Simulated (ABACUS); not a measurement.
# Ti: single-point calculation at one volume of an equation of state (part 1 of 2)

- system: Ti (P6₃/mmc, 2 atoms in the cell)
- method: Kohn-Sham DFT of a periodic cell, PBE, PseudoDojo NC SR 0.4.1 PBE standard, no spin polarisation (ABACUS 3.10.1)

The structure derives from an entry of the Crystallography Open Database. It belongs to a series of runs on one base structure; here: volume scaled by 1.02.

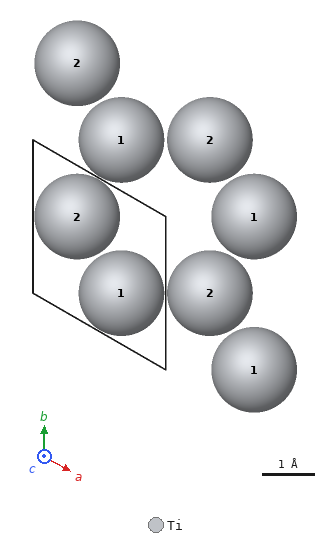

**Figure 1.** The input geometry (spheres-only view of the cell of the calculation, repeated 2 × 2 × 1, along the c axis; atoms are numbered from 1 in the order of the input).

### Input
```
INPUT_PARAMETERS
suffix              Ti
calculation         scf
basis_type          lcao
pseudo_dir          ./
orbital_dir         ./
symmetry            1
dft_functional      pbe
ecutwfc             100
pseudo_rcut         10
nspin               1
nbands              16
ks_solver           genelpa
smearing_method     fd
smearing_sigma      0.00367493
scf_thr             1e-07
scf_nmax            100
mixing_type         broyden
mixing_beta         0.7
cal_force           1
cal_stress          1
out_mul             1
```

### File STRU
```
ATOMIC_SPECIES
Ti 47.8670 Ti.upf

NUMERICAL_ORBITAL
Ti_confined-atom_7au_2s1p1d.orb

LATTICE_CONSTANT
1.8897261246

LATTICE_VECTORS
2.9695369932 0.0000000000 0.0000000000
-1.4847684966 2.5716944736 0.0000000000
0.0000000000 0.0000000000 4.7109942807

ATOMIC_POSITIONS
Direct

Ti
0.0
2
0.6666666667 0.3333333333 0.7500000000 1 1 1
0.3333333333 0.6666666667 0.2500000000 1 1 1
```

### File KPT
```
K_POINTS
0
Gamma
10 10 6 0 0 0
```

Hardware: 4 threads of AMD EPYC (Zen 3), 24 GiB of memory available, shared host.

Launch command:
```bash
OMP_NUM_THREADS=1 mpirun -np 4 abacus > log
```

### The program's output
```
ABACUS v3.10.1

               Atomic-orbital Based Ab-initio Computation at UStc

 ------------------------------------------------------------------------------------

 READING GENERAL INFORMATION
                           global_out_dir = OUT.Ti/
                           global_in_card = INPUT
                               pseudo_dir = ./
                              orbital_dir = ./
                                    DSIZE = 4
                                    GSIZE = 1

 READING UNITCELL INFORMATION
                                    ntype = 1
                  lattice constant (Bohr) = 1.88973
              lattice constant (Angstrom) = 1

 READING ATOM TYPE 1
                               atom label = Ti
                      L=0, number of zeta = 2
                      L=1, number of zeta = 1
                      L=2, number of zeta = 1
             number of atom for this type = 2

                        TOTAL ATOM NUMBER = 2
DIRECT COORDINATES
    atom                   x                   y                   z     mag                  vx                  vy                  vz
taud_Ti1            0.6666666667        0.3333333333        0.7500000000  0.0000        0.0000000000        0.0000000000        0.0000000000
taud_Ti2            0.3333333333        0.6666666667        0.2500000000  0.0000        0.0000000000        0.0000000000        0.0000000000

                          Volume (Bohr^3) = 242.782
                             Volume (A^3) = 35.9766

 Lattice vectors: (Cartesian coordinate: in unit of a_0)
             +2.96954                  +0                  +0
             -1.48477            +2.57169                  +0
                   +0                  +0            +4.71099
 Reciprocal vectors: (Cartesian coordinate: in unit of 2 pi/a_0)
            +0.336753           +0.194424                  -0
                   -0           +0.388849                  -0
                   +0                  -0           +0.212269
 The esolver type has been set to : ksdft_lcao

                PAO radial cut off (Bohr) = 10

 Read in pseudopotential file is Ti.upf
                     pseudopotential type = NC
          exchange-correlation functional = PBE
                 nonlocal core correction = 1
                        valence electrons = 12
                                     lmax = 2
                           number of zeta = 4
                     number of projectors = 6
                           L of projector = 0
                           L of projector = 0
                           L of projector = 1
                           L of projector = 1
                           L of projector = 2
                           L of projector = 2
     initial pseudo atomic orbital number = 20

 SETUP THE ELECTRONS NUMBER
            electron number of element Ti = 12
      total electron number of element Ti = 24
            AUTOSET number of electrons:  = 24
                           occupied bands = 12
                                   NLOCAL = 20
                                   NBANDS = 16
                                   NBANDS = 16
                                   NLOCAL = 20

%%%%%%%%%%%%%%%%%%%%%%%%%%%%%%%%%%%%%%%%%%%%%%%%%%%%%%%%%%%%%%%%%%%%%%%%%%%%%%%%%%%%%%%%%%%%%%%%%%%%%%%%%%
 Warning: the number of valence electrons in pseudopotential > 4 for Ti: [Ar] 3d2 4s2
 Pseudopotentials with additional electrons can yield (more) accurate outcomes, but may be less efficient.
 If you're confident that your chosen pseudopotential is appropriate, you can safely ignore this warning.
%%%%%%%%%%%%%%%%%%%%%%%%%%%%%%%%%%%%%%%%%%%%%%%%%%%%%%%%%%%%%%%%%%%%%%%%%%%%%%%%%%%%%%%%%%%%%%%%%%%%%%%%%%

 SETUP THE PLANE WAVE BASIS
 energy cutoff for charge/potential (unit:Ry) = 400
            fft grid for charge/potential = [ 36, 36, 60 ]
                        fft grid division = [ 4, 4, 3 ]
        big fft grid for charge/potential = [ 9, 9, 20 ]
                                     nbxx = 405
                                     nrxx = 19440

 SETUP PLANE WAVES FOR CHARGE/POTENTIAL
                    number of plane waves = 32787
                         number of sticks = 859

 PARALLEL PW FOR CHARGE/POTENTIAL
     PROC   COLUMNS(POT)             PW
        1            215           8195
        2            215           8199
        3            215           8199
        4            214           8194
 --------------- sum -------------------
        4            859          32787
                            number of |g| = 1462
                                  max |g| = 36.1811
                                  min |g| = 0

----------- Double Check Mixing Parameters Begin ------------
mixing_type: broyden
mixing_beta: 0.7
mixing_gg0: 1
mixing_gg0_min: 0.1
mixing_ndim: 8
----------- Double Check Mixing Parameters End ------------

 LATTICE VECTORS: (CARTESIAN COORDINATE: IN UNIT OF A0)
             +2.96954                  +0                  +0
             -1.48477            +2.57169                  +0
                   +0                  +0            +4.71099
                       right hand lattice = 1
                                   NORM_A = 2.96954
                                   NORM_B = 2.96954
                                   NORM_C = 4.71099
                           ALPHA (DEGREE) = 90
                           BETA  (DEGREE) = 90
                           GAMMA (DEGREE) = 120

 The lattice vectors have been changed (STRU_SIMPLE.cif)

(for optimal symmetric configuration:)
                             BRAVAIS TYPE = 4
                     BRAVAIS LATTICE NAME = 04. Hexagonal cell
                                    ibrav = 4
                                    IBRAV = 4
                                  BRAVAIS = HEXAGONAL CELL
                       LATTICE CONSTANT A = 2.96954
                                C/A RATIO = 1.58644
Original cell was already a primitive cell.
                        ROTATION MATRICES = 24
              PURE POINT GROUP OPERATIONS = 12
                   SPACE GROUP OPERATIONS = 24
                                       C2 = 3
                                       C3 = 2
                                       C4 = 0
                                       C6 = 0
                                       S1 = 3
                                       S3 = 0
                                       S4 = 0
                                       S6 = 2
                              POINT GROUP = D_3d
                                       C2 = 7
                                       C3 = 2
                                       C4 = 0
                                       C6 = 2
                                       S1 = 7
                                       S3 = 2
                                       S4 = 0
                                       S6 = 2
               POINT GROUP IN SPACE GROUP = D_6h

 SETUP K-POINTS
                                    nspin = 1
                   Input type of k points = Monkhorst-Pack(Gamma)
                                   nkstot = 600
                       right hand lattice = 1
(for reciprocal lattice: )
                             BRAVAIS TYPE = 4
                     BRAVAIS LATTICE NAME = 04. Hexagonal cell
                                    ibrav = 4
                       right hand lattice = 1
(for k-lattice: )
                             BRAVAIS TYPE = 4
                     BRAVAIS LATTICE NAME = 04. Hexagonal cell
                                    ibrav = 4
                       right hand lattice = 1
                        ROTATION MATRICES = 24
                               nkstot_ibz = 56
K-POINTS REDUCTION ACCORDING TO SYMMETRY
     IBZ    DIRECT_X    DIRECT_Y    DIRECT_Z  WEIGHT  ibz2bz
       1  0.00000000  0.00000000  0.00000000  0.0017       0
       2 -0.10000000  0.10000000  0.00000000  0.0100       1
       3 -0.20000000  0.20000000  0.00000000  0.0100       2
       4 -0.30000000  0.30000000  0.00000000  0.0100       3
       5 -0.40000000  0.40000000  0.00000000  0.0100       4
       6  0.50000000  0.50000000  0.00000000  0.0050       5
       7 -0.10000000  0.20000000  0.00000000  0.0100      11
       8 -0.20000000  0.30000000  0.00000000  0.0200      12
       9 -0.30000000  0.40000000  0.00000000  0.0200      13
      10  0.50000000  0.40000000  0.00000000  0.0200      14
      11 -0.20000000  0.40000000  0.00000000  0.0100      22
      12  0.50000000  0.30000000  0.00000000  0.0200      23
      13  0.40000000  0.40000000  0.00000000  0.0100      24
      14  0.40000000  0.30000000  0.00000000  0.0100      33
      15  0.00000000  0.00000000  0.16666667  0.0033     100
      16 -0.10000000  0.10000000  0.16666667  0.0200     101
      17 -0.20000000  0.20000000  0.16666667  0.0200     102
      18 -0.30000000  0.30000000  0.16666667  0.0200     103
      19 -0.40000000  0.40000000  0.16666667  0.0200     104
      20  0.50000000  0.50000000  0.16666667  0.0100     105
      21 -0.10000000  0.20000000  0.16666667  0.0200     111
      22 -0.20000000  0.30000000  0.16666667  0.0400     112
      23 -0.30000000  0.40000000  0.16666667  0.0400     113
      24  0.50000000  0.40000000  0.16666667  0.0400     114
      25 -0.20000000  0.40000000  0.16666667  0.0200     122
      26  0.50000000  0.30000000  0.16666667  0.0400     123
      27  0.40000000  0.40000000  0.16666667  0.0200     124
      28  0.40000000  0.30000000  0.16666667  0.0200     133
      29  0.00000000  0.00000000  0.33333333  0.0033     200
      30 -0.10000000  0.10000000  0.33333333  0.0200     201
[... 26 further k points ...]

                               nkstot now = 56
[... K-POINTS DIRECT COORDINATES: 56 rows ...]

           k-point number in this process = 56
       minimum distributed K point number = 56
[... stars of the k points ...]

[... K-POINTS CARTESIAN COORDINATES: 56 rows ...]

[... K-POINTS DIRECT COORDINATES: 56 rows ...]

 SETUP PLANE WAVES FOR WAVE FUNCTIONS
     energy cutoff for wavefunc (unit:Ry) = 100
              fft grid for wave functions = [ 36, 36, 60 ]
                    number of plane waves = 5707
                         number of sticks = 265

 PARALLEL PW FOR WAVE FUNCTIONS
     PROC   COLUMNS(POT)             PW
        1             67           1429
        2             67           1429
        3             65           1425
        4             66           1424
 --------------- sum -------------------
        4            265           5707

 SET NONLOCAL PSEUDOPOTENTIAL PROJECTORS
 max number of nonlocal projetors among all species is 6

 -------------------------------------------
 SELF-CONSISTENT
 -------------------------------------------

 SETUP SEARCHING RADIUS FOR PROGRAM TO SEARCH ADJACENT ATOMS
                  longest orb rcut (Bohr) = 7
   longest nonlocal projector rcut (Bohr) = 1.7
                     search radius (Bohr) = 17.4
              searching radius is (Bohr)) = 17.4
         searching radius unit is (Bohr)) = 1.89
                         PeriodicBoundary = 1
                        Radius(unit:lat0) = 9.21
                                   glayer = [ 5, 5, 3 ]
                             glayer_minus = [ 4, 4, 2 ]

Find the coordinate range of the input atom(unit:lat0).
                                  min_tau = [ -17.8, -9.43, -8.24 ]
                                  max_tau = [ 19.3, 12, 13 ]
                                BoxNumber = [ 9, 9, 5 ]

 SETUP EXTENDED REAL SPACE GRID FOR GRID INTEGRATION
                          real space grid = [ 36, 36, 60 ]
                 big cell numbers in grid = [ 9, 9, 20 ]
             meshcell numbers in big cell = [ 4, 4, 3 ]
                        extended fft grid = [ 13, 13, 16 ]
                dimension of extened grid = [ 36, 36, 53 ]
                            UnitCellTotal = 75
              Atom number in sub-FFT-grid = 2
    Local orbitals number in sub-FFT-grid = 20
                                ParaV.nnr = 5250
                                 init_chg = atomic

 LCAO ALGORITHM --------------- ION=   1  ELEC=   1--------------------------------

 Density error is 0.0329150928205
----------------------------------------------------------
     Energy           Rydberg                 eV
----------------------------------------------------------
 E_KohnSham     -237.1780619321      -3226.9730828737
 E_Harris       -234.9943855474      -3197.2626414533
 E_Fermi        1.0220899899         13.9062477317
```
